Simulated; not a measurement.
# CuI: band gap under pressure

CuI in the hexagonal space group P6₃mc; a = 4.131 Å and c = 6.812 Å. The cell was relaxed at a row of set volumes; bands by the unnamed code with LDA.

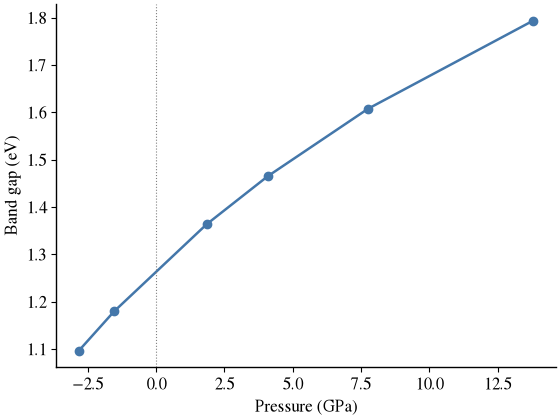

Near zero pressure the gap widens by about 54 meV/GPa. At 13.8 GPa it has come to 1.79 eV. The curve flattens towards high pressure. Negative pressure stands for a crystal that is stretched. The gap itself is probably too small, as LDA gaps mostly are. Spin–orbit coupling is left out. CuI normally takes another structure (F4̄3m).

Values given without a source come from calculations.

Measured cost of this study's runs, whether or not they are used above (unnamed code, LDA, CuI, 4 atoms, cutoff 420 eV), all on 4 threads of Arm Neoverse V2, shared host:

| run | k-mesh | dense mesh | runs | wall time |
| --- | --- | --- | --- | --- |
| SCF | 6×6×4 | – | 1 | 2.3 s |
| cell relaxation | 9×9×4 | – | 9 | 8.2 to 23 s each |
| SCF, dense-mesh levels and bands, from a saved state | 9×9×4 | 12×12×6 | 6 | 11 to 13 s each |
| SCF and states at listed k-points, from a saved state | 9×9×4 | – | 14 | 4.3 to 18 s each |
